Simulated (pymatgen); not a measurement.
# CeRhSi₂: neutron powder diffraction

CeRhSi₂ is orthorhombic, space group Cmcm (No. 63). What is shown is a simulation from the crystal structure: neutrons of 1.494 Å, from 0° to 55°, kinematic theory, the atoms at rest. Lines under 1 % of the strongest are left out.

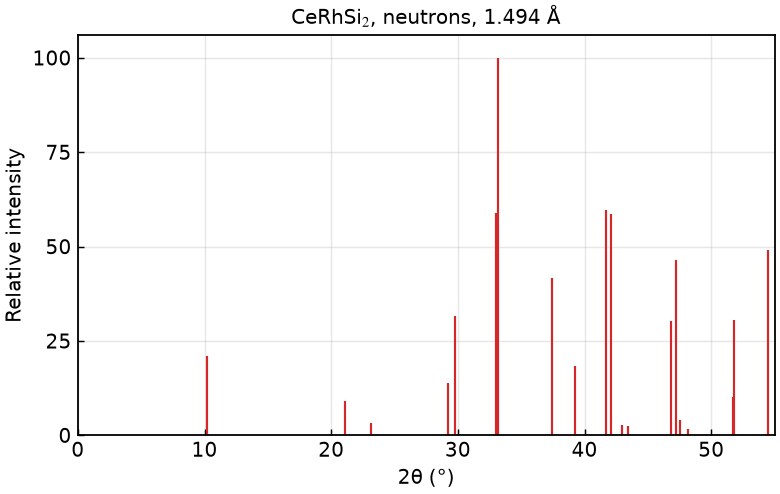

## Exercises

1. Which spacing of lattice planes gives the strongest line?
2. Where would the line at 47.18° stand with neutrons of 1.15 Å?

## Answers

1. d = λ / (2 sin θ) = 1.4940 / (2 × sin 16.595°) = 2.616 Å; the planes are (131).
2. The spacing stays at 1.867 Å, so sin θ = 1.15 / (2 × 1.867) = 0.3080 and 2θ = 35.9°.

Measured cost: 1.5 s on 1 thread of Arm Neoverse V1, shared host (pymatgen, neutron powder pattern, CeSi2Rh).
